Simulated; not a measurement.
# CH$_{3}$Cl$_{2}$NSn: molecular dynamics (part 1 of 2)

System: CH$_{3}$Cl$_{2}$NSn.
Method: RKS BLYP-d3bjatm/def2-SVP.

The geometry comes from this level: PBE0-D4/def2-TZVP. Figures and captions count atoms from 1; the log counts them from 0 in places.

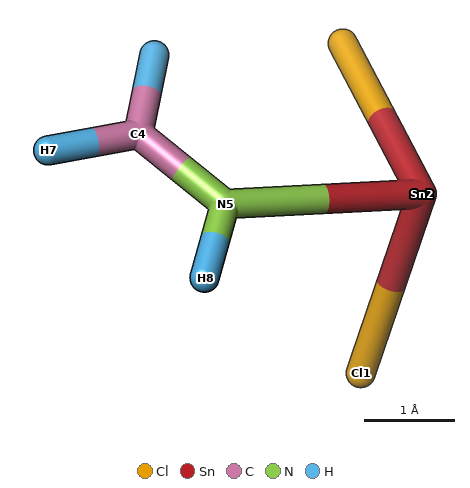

The input geometry (stick view, seen at a tilt; atoms are numbered from 1 in the order of the input). Sticks mark near contacts. Bond lengths as drawn: Cl–Sn 2.41 to 2.42 Å, C–H 1.09 Å, C–N 1.26 Å, H–N 1.02 Å and N–Sn 2.37 Å.

Input file:
```yaml
crystal:
  periodic: [false, false, false]
  atoms:
    - {symbol: Cl, position_ang: [-0.344919, -2.884483, -0.024235]}
    - {symbol: Sn, position_ang: [0.580384, -1.283267, 1.521508]}
    - {symbol: Cl, position_ang: [2.498478, -0.555054, 0.237199]}
    - {symbol: C, position_ang: [-0.232973, 1.159871, -0.531799]}
    - {symbol: N, position_ang: [-0.678007, 0.273744, 0.248515]}
    - {symbol: H, position_ang: [0.844709, 1.302903, -0.593161]}
    - {symbol: H, position_ang: [-0.887127, 1.770459, -1.154569]}
    - {symbol: H, position_ang: [-1.688544, 0.158627, 0.240641]}
basis:
  gaussian: {orbitals: def2-SVP}
hamiltonian: {xc: {name: BLYP}, dispersion: d3bjatm}
md: {timestep: 1 fs, n_steps: 50, ensemble: nvt_nose_hoover, temperature: 500, initial_velocities: maxwell_boltzmann, seed: 163}
```

Launched with:
```bash
dft run in.yaml --threads 4 --pin off --events-out ev --progress --plain --max-ram 10444MiB
```

Output:
```
Functional definition: BLYP
  name "BLYP"
  cite "Becke, Phys. Rev. A 38, 3098 (1988) doi:10.1103/PhysRevA.38.3098"
  cite "Lee, Yang & Parr, Phys. Rev. B 37, 785 (1988) doi:10.1103/PhysRevB.37.785"
  parameter beta = 0.0042
  parameter a = 0.04918
  parameter b = 0.132
  parameter c = 0.2533
  parameter d = 0.349
  exchange = b88_x(beta = beta)
  correlation = lyp_c(a = a, b = b, c = c, d = d)
1185 factors; their error is unknown
mean field evaluation 1: about -33436.9807 eV, gradient 5.1e1 eV
mean field evaluation 2: about -33418.1392 eV, gradient 9.8e1 eV
mean field evaluation 4: about -33442.8989 eV, gradient 9.0e0 eV
mean field evaluation 8: about -33443.1055 eV, gradient 2.3e-1 eV
mean field evaluation 16: about -33443.0508 eV, gradient 2.4e-4 eV
mean field -33443.05083698 eV, -1229.0094497450 hartree, gradient 5.9e-5 eV, S^2 0.000000; 0 other end points of the search recorded, 0 dependent functions left out
the calculation of the forces begins
reference -33443.05116719 eV, -1229.0094618802 hartree; 36, 36 occupied and 69, 69 virtual orbitals, 1185 factors
md step     0: t =     0.00 fs  T =   500.0 K  F+E_penalty+E_count = -33443.60666309 eV  E_kin = 0.387780 eV  conserved = -33443.21888310 eV  (29 SCF iters)
these checks for a lower state are left out or cut short: starts, cluster_reference, orbital_swaps, neighbouring_geometries, increment
1185 factors; their error is unknown
mean field -33443.05517034 eV, -1229.0096089930 hartree, gradient 8.1e-6 eV, S^2 0.000000; 0 other end points of the search recorded, 0 dependent functions left out
the calculation of the forces begins
reference -33443.05550064 eV, -1229.0096211315 hartree; 36, 36 occupied and 69, 69 virtual orbitals, 1185 factors
md step     1: t =     1.00 fs  T =   505.3 K  F+E_penalty+E_count = -33443.61078402 eV  E_kin = 0.391866 eV  conserved = -33443.21891754 eV  (31 SCF iters, 3 dispersion substeps)
[... from here on the SCF iterations and repeated set-up lines of each step are left out, up to the last step ...]
md step     2: t =     2.00 fs  T =   496.0 K  F+E_penalty+E_count = -33443.60322397 eV  E_kin = 0.384663 eV  conserved = -33443.21856036 eV  (32 SCF iters, 3 dispersion substeps)
md step     3: t =     3.00 fs  T =   477.7 K  F+E_penalty+E_count = -33443.58884221 eV  E_kin = 0.370506 eV  conserved = -33443.21833602 eV  (32 SCF iters, 3 dispersion substeps)
md step     4: t =     4.00 fs  T =   455.4 K  F+E_penalty+E_count = -33443.57138755 eV  E_kin = 0.353222 eV  conserved = -33443.21816807 eV  (32 SCF iters, 3 dispersion substeps)
md step     5: t =     5.00 fs  T =   432.4 K  F+E_penalty+E_count = -33443.55336489 eV  E_kin = 0.335331 eV  conserved = -33443.21804633 eV  (32 SCF iters, 3 dispersion substeps)
md step     6: t =     6.00 fs  T =   411.1 K  F+E_penalty+E_count = -33443.53668449 eV  E_kin = 0.318866 eV  conserved = -33443.21784797 eV  (32 SCF iters, 3 dispersion substeps)
md step     7: t =     7.00 fs  T =   397.2 K  F+E_penalty+E_count = -33443.52522986 eV  E_kin = 0.308045 eV  conserved = -33443.21724240 eV  (32 SCF iters, 3 dispersion substeps)
md step     8: t =     8.00 fs  T =   401.7 K  F+E_penalty+E_count = -33443.52834036 eV  E_kin = 0.311533 eV  conserved = -33443.21690555 eV  (32 SCF iters, 3 dispersion substeps)
md step     9: t =     9.00 fs  T =   428.3 K  F+E_penalty+E_count = -33443.55000300 eV  E_kin = 0.332161 eV  conserved = -33443.21799449 eV  (32 SCF iters, 3 dispersion substeps)
md step    10: t =    10.00 fs  T =   457.9 K  F+E_penalty+E_count = -33443.57425335 eV  E_kin = 0.355144 eV  conserved = -33443.21932908 eV  (32 SCF iters, 3 dispersion substeps)
md step    11: t =    11.00 fs  T =   468.1 K  F+E_penalty+E_count = -33443.58185054 eV  E_kin = 0.363052 eV  conserved = -33443.21909621 eV  (32 SCF iters, 3 dispersion substeps)
md step    12: t =    12.00 fs  T =   460.8 K  F+E_penalty+E_count = -33443.57511634 eV  E_kin = 0.357407 eV  conserved = -33443.21808883 eV  (32 SCF iters, 3 dispersion substeps)
md step    13: t =    13.00 fs  T =   452.0 K  F+E_penalty+E_count = -33443.56804288 eV  E_kin = 0.350556 eV  conserved = -33443.21795349 eV  (32 SCF iters, 3 dispersion substeps)
md step    14: t =    14.00 fs  T =   444.8 K  F+E_penalty+E_count = -33443.56309989 eV  E_kin = 0.345002 eV  conserved = -33443.21865660 eV  (32 SCF iters, 3 dispersion substeps)
md step    15: t =    15.00 fs  T =   428.1 K  F+E_penalty+E_count = -33443.55045472 eV  E_kin = 0.332016 eV  conserved = -33443.21909417 eV  (32 SCF iters, 3 dispersion substeps)
md step    16: t =    16.00 fs  T =   395.0 K  F+E_penalty+E_count = -33443.52407302 eV  E_kin = 0.306372 eV  conserved = -33443.21845779 eV  (32 SCF iters, 3 dispersion substeps)
md step    17: t =    17.00 fs  T =   358.9 K  F+E_penalty+E_count = -33443.49442786 eV  E_kin = 0.278381 eV  conserved = -33443.21690875 eV  (32 SCF iters, 3 dispersion substeps)
md step    18: t =    18.00 fs  T =   347.4 K  F+E_penalty+E_count = -33443.48467142 eV  E_kin = 0.269422 eV  conserved = -33443.21622462 eV  (30 SCF iters, 3 dispersion substeps)
md step    19: t =    19.00 fs  T =   370.7 K  F+E_penalty+E_count = -33443.50414185 eV  E_kin = 0.287538 eV  conserved = -33443.21771246 eV  (32 SCF iters, 3 dispersion substeps)
md step    20: t =    20.00 fs  T =   403.6 K  F+E_penalty+E_count = -33443.53120564 eV  E_kin = 0.312997 eV  conserved = -33443.21947571 eV  (32 SCF iters, 3 dispersion substeps)
md step    21: t =    21.00 fs  T =   415.1 K  F+E_penalty+E_count = -33443.53982365 eV  E_kin = 0.321917 eV  conserved = -33443.21935457 eV  (32 SCF iters, 3 dispersion substeps)
md step    22: t =    22.00 fs  T =   405.4 K  F+E_penalty+E_count = -33443.53074376 eV  E_kin = 0.314432 eV  conserved = -33443.21795158 eV  (32 SCF iters, 3 dispersion substeps)
md step    23: t =    23.00 fs  T =   397.6 K  F+E_penalty+E_count = -33443.52382605 eV  E_kin = 0.308361 eV  conserved = -33443.21730574 eV  (32 SCF iters, 3 dispersion substeps)
md step    24: t =    24.00 fs  T =   402.7 K  F+E_penalty+E_count = -33443.52844625 eV  E_kin = 0.312297 eV  conserved = -33443.21820315 eV  (32 SCF iters, 3 dispersion substeps)
md step    25: t =    25.00 fs  T =   405.7 K  F+E_penalty+E_count = -33443.53171757 eV  E_kin = 0.314655 eV  conserved = -33443.21934429 eV  (32 SCF iters, 3 dispersion substeps)
md step    26: t =    26.00 fs  T =   387.9 K  F+E_penalty+E_count = -33443.51732859 eV  E_kin = 0.300809 eV  conserved = -33443.21903680 eV  (32 SCF iters, 3 dispersion substeps)
md step    27: t =    27.00 fs  T =   355.7 K  F+E_penalty+E_count = -33443.49044159 eV  E_kin = 0.275882 eV  conserved = -33443.21731156 eV  (32 SCF iters, 3 dispersion substeps)
md step    28: t =    28.00 fs  T =   339.0 K  F+E_penalty+E_count = -33443.47627312 eV  E_kin = 0.262879 eV  conserved = -33443.21638163 eV  (32 SCF iters, 3 dispersion substeps)
md step    29: t =    29.00 fs  T =   353.3 K  F+E_penalty+E_count = -33443.48824248 eV  E_kin = 0.273996 eV  conserved = -33443.21748625 eV  (32 SCF iters, 3 dispersion substeps)
md step    30: t =    30.00 fs  T =   380.7 K  F+E_penalty+E_count = -33443.51064267 eV  E_kin = 0.295245 eV  conserved = -33443.21892335 eV  (32 SCF iters, 3 dispersion substeps)
md step    31: t =    31.00 fs  T =   395.2 K  F+E_penalty+E_count = -33443.52182299 eV  E_kin = 0.306535 eV  conserved = -33443.21912969 eV  (32 SCF iters, 3 dispersion substeps)
md step    32: t =    32.00 fs  T =   391.9 K  F+E_penalty+E_count = -33443.51801203 eV  E_kin = 0.303921 eV  conserved = -33443.21826837 eV  (32 SCF iters, 3 dispersion substeps)
md step    33: t =    33.00 fs  T =   385.4 K  F+E_penalty+E_count = -33443.51186414 eV  E_kin = 0.298925 eV  conserved = -33443.21746197 eV  (31 SCF iters, 3 dispersion substeps)
md step    34: t =    34.00 fs  T =   389.3 K  F+E_penalty+E_count = -33443.51493184 eV  E_kin = 0.301958 eV  conserved = -33443.21785515 eV  (32 SCF iters, 3 dispersion substeps)
md step    35: t =    35.00 fs  T =   396.5 K  F+E_penalty+E_count = -33443.52128247 eV  E_kin = 0.307519 eV  conserved = -33443.21902339 eV  (32 SCF iters, 3 dispersion substeps)
md step    36: t =    36.00 fs  T =   388.5 K  F+E_penalty+E_count = -33443.51469034 eV  E_kin = 0.301291 eV  conserved = -33443.21905226 eV  (31 SCF iters, 3 dispersion substeps)
md step    37: t =    37.00 fs  T =   365.8 K  F+E_penalty+E_count = -33443.49529224 eV  E_kin = 0.283693 eV  conserved = -33443.21764383 eV  (30 SCF iters, 3 dispersion substeps)
md step    38: t =    38.00 fs  T =   351.1 K  F+E_penalty+E_count = -33443.48282824 eV  E_kin = 0.272267 eV  conserved = -33443.21699505 eV  (32 SCF iters, 3 dispersion substeps)
md step    39: t =    39.00 fs  T =   355.9 K  F+E_penalty+E_count = -33443.48696900 eV  E_kin = 0.276022 eV  conserved = -33443.21778133 eV  (32 SCF iters, 3 dispersion substeps)
md step    40: t =    40.00 fs  T =   368.6 K  F+E_penalty+E_count = -33443.49712735 eV  E_kin = 0.285883 eV  conserved = -33443.21850790 eV  (32 SCF iters, 3 dispersion substeps)
md step    41: t =    41.00 fs  T =   375.3 K  F+E_penalty+E_count = -33443.50197688 eV  E_kin = 0.291062 eV  conserved = -33443.21863481 eV  (32 SCF iters, 3 dispersion substeps)
md step    42: t =    42.00 fs  T =   372.1 K  F+E_penalty+E_count = -33443.49889616 eV  E_kin = 0.288612 eV  conserved = -33443.21848059 eV  (31 SCF iters, 3 dispersion substeps)
md step    43: t =    43.00 fs  T =   362.2 K  F+E_penalty+E_count = -33443.49037253 eV  E_kin = 0.280887 eV  conserved = -33443.21816658 eV  (32 SCF iters, 3 dispersion substeps)
md step    44: t =    44.00 fs  T =   351.1 K  F+E_penalty+E_count = -33443.48111876 eV  E_kin = 0.272293 eV  conserved = -33443.21799395 eV  (32 SCF iters, 3 dispersion substeps)
md step    45: t =    45.00 fs  T =   341.5 K  F+E_penalty+E_count = -33443.47341257 eV  E_kin = 0.264843 eV  conserved = -33443.21822943 eV  (32 SCF iters, 3 dispersion substeps)
md step    46: t =    46.00 fs  T =   330.9 K  F+E_penalty+E_count = -33443.46462379 eV  E_kin = 0.256629 eV  conserved = -33443.21815177 eV  (32 SCF iters, 3 dispersion substeps)
md step    47: t =    47.00 fs  T =   322.0 K  F+E_penalty+E_count = -33443.45666747 eV  E_kin = 0.249763 eV  conserved = -33443.21756230 eV  (32 SCF iters, 3 dispersion substeps)
md step    48: t =    48.00 fs  T =   323.3 K  F+E_penalty+E_count = -33443.45725985 eV  E_kin = 0.250747 eV  conserved = -33443.21768627 eV  (32 SCF iters, 3 dispersion substeps)
md step    49: t =    49.00 fs  T =   332.5 K  F+E_penalty+E_count = -33443.46445864 eV  E_kin = 0.257879 eV  conserved = -33443.21829742 eV  (32 SCF iters, 3 dispersion substeps)
these checks for a lower state are left out or cut short: starts, cluster_reference, orbital_swaps, neighbouring_geometries, increment
1185 factors; their error is unknown
mean field -33442.94786136 eV, -1229.0056654609 hartree, gradient 1.4e-5 eV, S^2 0.000000; 0 other end points of the search recorded, 0 dependent functions left out
the calculation of the forces begins
reference -33442.94820379 eV, -1229.0056780447 hartree; 36, 36 occupied and 69, 69 virtual orbitals, 1185 factors
1185 factors; their error is unknown
mean field evaluation 416: about -33441.6751 eV, gradient 2.2e1 eV
mean field -33442.94786136 eV, -1229.0056654609 hartree, gradient 1.7e-5 eV, S^2 0.000000; 1 other end points of the search recorded, 0 dependent functions left out
the calculation of the forces begins
reference -33442.94820379 eV, -1229.0056780447 hartree; 36, 36 occupied and 69, 69 virtual orbitals, 1185 factors
md step    50: t =    50.00 fs  T =   340.0 K  F+E_penalty+E_count = -33443.46961440 eV  E_kin = 0.263656 eV  conserved = -33443.21825519 eV  (30 SCF iters, 3 dispersion substeps)
```

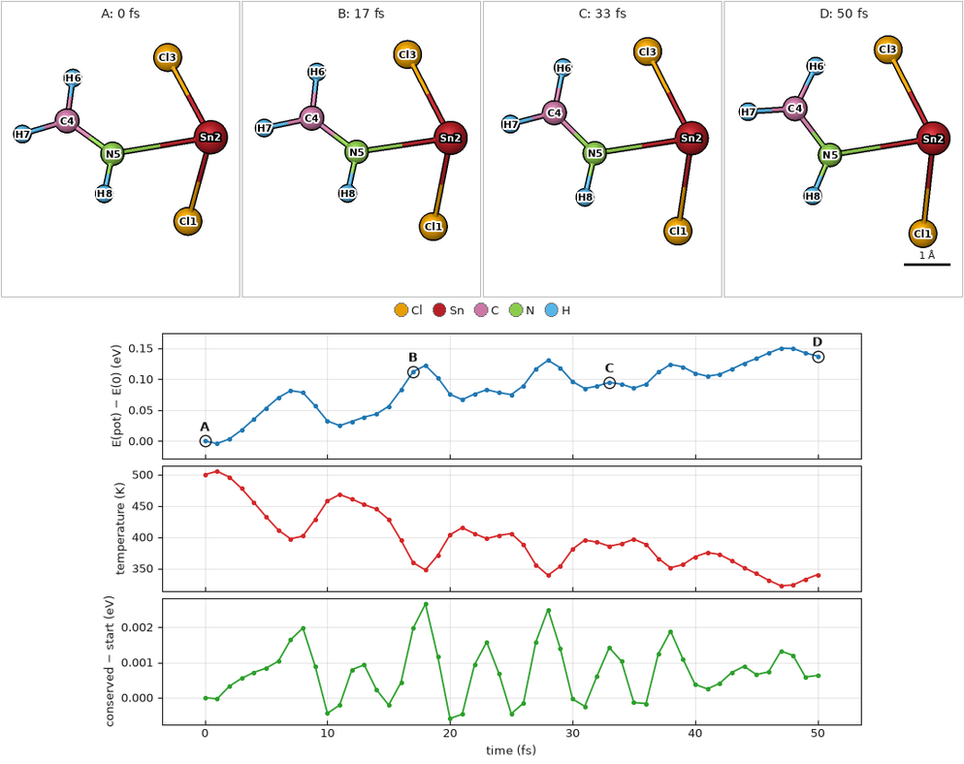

Frames of the molecular dynamics (ball-and-stick, seen at a tilt) above the curves, on which the letters mark them. The trajectory kept here has 51 frames over 50 fs. The temperature starts at 500 K, ranges from 322 to 505 K and averages 364 K over the second half. The potential energy ends 0.137 eV above its first value. The conserved quantity stays within 0.0033 eV. After an unweighted best fit of the last frame on the first, the root-mean-square displacement is 0.32 Å, and Cl1 has moved furthest (0.57 Å).

```
Total energy: -33443.46995682 eV, -1229.0248521152 hartree
Atom 0 at    -0.460449    -3.187863     0.070624 Å, force     0.404077     0.755794     0.439566 eV/Å
Atom 1 at     0.554379    -1.276452     1.484664 Å, force     0.128699    -0.545207    -0.773571 eV/Å
Atom 2 at     2.662026    -0.416737     0.213496 Å, force    -0.671817    -0.259998     0.357675 eV/Å
Atom 3 at    -0.105756     1.432992    -0.260582 Å, force    -0.783420    -0.512811     0.202055 eV/Å
Atom 4 at    -0.713048     0.344326     0.106839 Å, force     0.247917     0.855076    -0.248418 eV/Å
Atom 5 at     0.972406     1.469606     0.040056 Å, force    -0.280340     0.366590    -0.430750 eV/Å
Atom 6 at    -0.639581     2.269499    -0.823180 Å, force     0.621434    -0.664098     0.422044 eV/Å
Atom 7 at    -1.718887     0.260102    -0.150376 Å, force     0.333451     0.004654     0.031399 eV/Å
Dipole moment:    -0.727434     1.077201     0.219516 e Å
```

Trajectory as extended XYZ (Å, eV, eV/Å), 25 of the 51 frames kept, from step=0 to step=50:
```
8
Properties=species:S:1:pos:R:3:forces:R:3 step=0 time_fs=0.0 energy=-33443.60666 temperature=500.0
Cl   -0.3449   -2.8845   -0.0242   -0.3182  -0.4875  -0.4435
Sn    0.5804   -1.2833    1.5215   -0.0386  -0.0455   1.0496
Cl    2.4985   -0.5551    0.2372    0.6165   0.2433  -0.3625
C    -0.2330    1.1599   -0.5318    0.2421   0.6170  -0.4924
N    -0.6780    0.2737    0.2485   -0.1181  -0.6233   0.6383
H     0.8447    1.3029   -0.5932    0.6161   0.0649  -0.0414
H    -0.8871    1.7705   -1.1546   -0.3318   0.3614  -0.3710
H    -1.6885    0.1586    0.2406   -0.6680  -0.1304   0.0229
8
Properties=species:S:1:pos:R:3:forces:R:3 step=2 time_fs=2.0 energy=-33443.60322 temperature=496.0
Cl   -0.3494   -2.8987   -0.0205   -0.2918  -0.4184  -0.4008
Sn    0.5775   -1.2804    1.5179    0.0264  -0.1189   1.0361
Cl    2.5045   -0.5499    0.2366    0.5715   0.2301  -0.3424
C    -0.2189    1.1744   -0.5192   -0.3014  -0.3733   0.1864
N    -0.6679    0.2651    0.2564   -0.7855  -0.2747   0.2165
H     0.8653    1.3123   -0.5799    0.3633   0.1215  -0.0438
H    -0.9186    1.7396   -1.1244   -0.2154   0.6461  -0.5606
H    -1.7072    0.1148    0.2540    0.6329   0.1876  -0.0914
8
Properties=species:S:1:pos:R:3:forces:R:3 step=4 time_fs=4.0 energy=-33443.57139 temperature=455.4
Cl   -0.3541   -2.9133   -0.0173   -0.2610  -0.3423  -0.3511
Sn    0.5747   -1.2777    1.5146    0.1046  -0.2085   1.0181
Cl    2.5112   -0.5446    0.2356    0.5189   0.2151  -0.3164
C    -0.2058    1.1878   -0.5061   -0.9058  -0.7371   0.2469
N    -0.6598    0.2557    0.2648   -0.5808   0.2601  -0.2644
H     0.8987    1.3260   -0.5683   -0.3206   0.0822  -0.0059
H    -0.9568    1.7319   -1.1141    0.4933   0.3640  -0.1570
H    -1.7043    0.0777    0.2640    0.9513   0.3664  -0.1703
```

The run behind this (8 atoms in its input) took 42 s on 4 threads of Intel Xeon Platinum 8488C. The host was shared, and the program was a development build.
